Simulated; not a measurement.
# MnCoP: which moments are parallel?

MnCoP in the orthorhombic space group Pnma. Collinear spins, PBEsol. Red arrows stand for moments up, blue ones for moments down; the arrows' direction in space is only a way to draw them. Other atoms are drawn small. Thin lines mark a cell that repeats in the calculation.

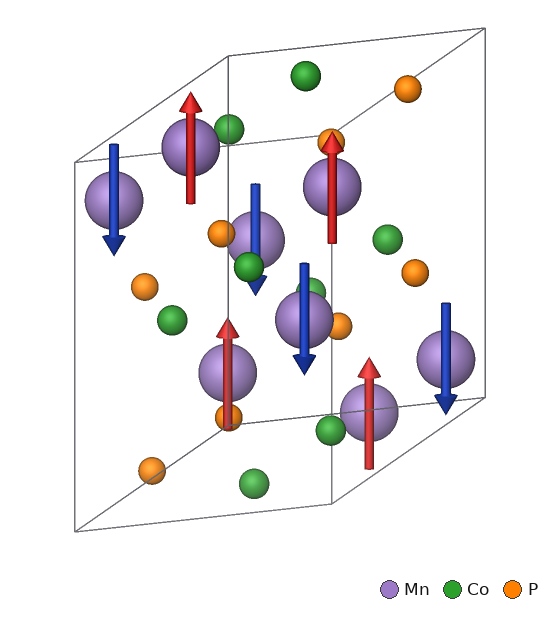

The Mn atoms carry 2.70 μB each, as the program attributes them to the atoms. Weaker moments, up to 0.19 μB on Co, have no arrow. Counted once each, as many moments point up as down, so the order is antiferromagnetic. Seen from any one Mn atom, of the 2 Mn at 2.84 Å, 1 is parallel and 1 antiparallel; both Mn at 3.19 Å are parallel; both Mn at 3.49 Å are antiparallel. Whether this order is the lowest in energy takes runs of other orders to tell.

Cost of the run (SCF, PBEsol, spin-polarised, MnCoP, 24 atoms, k-mesh 8×7×7, cutoff 420 eV): 3.6 min of wall time on 8 threads of Arm Neoverse N1, shared host.
